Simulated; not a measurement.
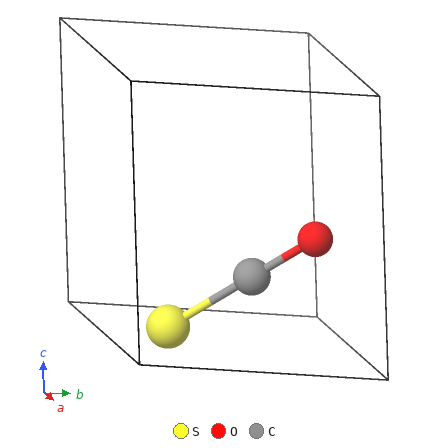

System: CSO, space group Cm (No. 8). The picture shows the cell.

Starting cell:
```
CELL_PARAMETERS angstrom
2.60072 -3.62786 0.00000
2.60072 3.62786 0.00000
-0.93099 0.00000 4.14162
ATOMIC_POSITIONS crystal
S 0.31168 0.31168 0.99850
O 0.78374 0.78374 0.43643
C 0.58039 0.58039 0.24835
```

Calculation: Born effective charges by linear response at the zone centre, in units of the proton charge, Cartesian axes of the given cell; plane-wave DFT, no spin polarisation. Level: PBE.

- k mesh: 6×6×6
- occupations: fixed
- potentials: built-in PAW
- wave cutoff: 420 eV
- density cutoff: 1680 eV
- program settings: xc grid level 2, xc grid task field_response

Predict the mean Born effective charge of each atom. The cases: S; O; C.

The largest in size is that of C, 1.17 e, and the charges add up to 0.00 e. C is the most anisotropic: its diagonal components run from 0.12 to 1.88 e. The Born charge xx, in e, is −0.501 for S, −1.380 for O and 1.882 for C. The Born charge zz, in e, is −0.397 for S, −1.122 for O and 1.519 for C.

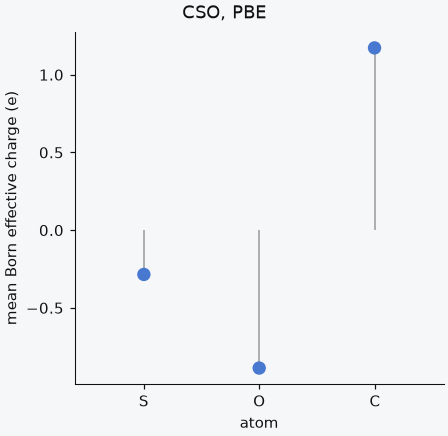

Cost: the run behind this (3 atoms in its input) took 35 s of wall time on 2 threads of Arm Neoverse V1, with a peak memory of 0.58 GiB. Launch command: `dft run input.yaml --threads 2 --pin off --max-ram 5632MiB --backend cpu --events-out ev --progress --plain --runs-dir out`. The host was shared, and the program was a development build.
